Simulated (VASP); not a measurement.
# The band structure of BN, by element

BN in the hexagonal space group P6₃/mmc, with a = 2.504 Å and c = 6.661 Å. An LDA calculation by VASP (a plane-wave cutoff of 460 eV and 10 × 10 × 4 k-points). The size of the dots shows how much of each state lies on each element, as shares of the weight projected on atoms.

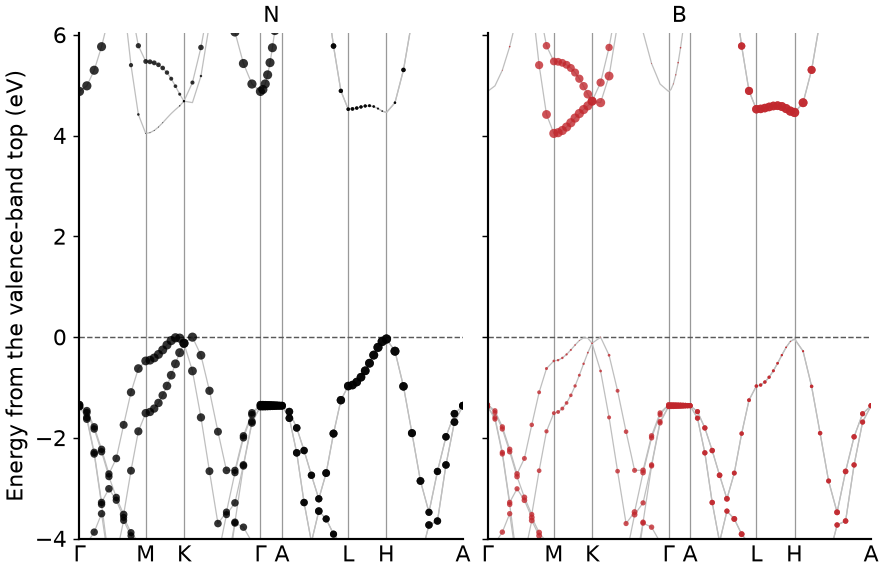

At the valence-band top, between K and Γ (about 11 % of the way from K), nearly all of the weight lies on N. At the conduction-band bottom, at M, nearly all of the weight lies on B. On the lines shown, the highest filled state is between K and Γ (about 11 % of the way from K), the lowest empty one at M. That makes an indirect gap of 4.04 eV. Vertical transitions start at 4.50 eV, at H. Another maximum, between K and M (about 22 % of the way from K), lies only 12 meV lower. Gaps from LDA tend to fall short of measured ones, often by a third or more.

Run time: 4 s on 8 MPI ranks of AMD EPYC 9R45 (Zen 5), shared host (VASP, SCF and bands, LDA, BN, 4 atoms, k-mesh 10×10×4, cutoff 460 eV).
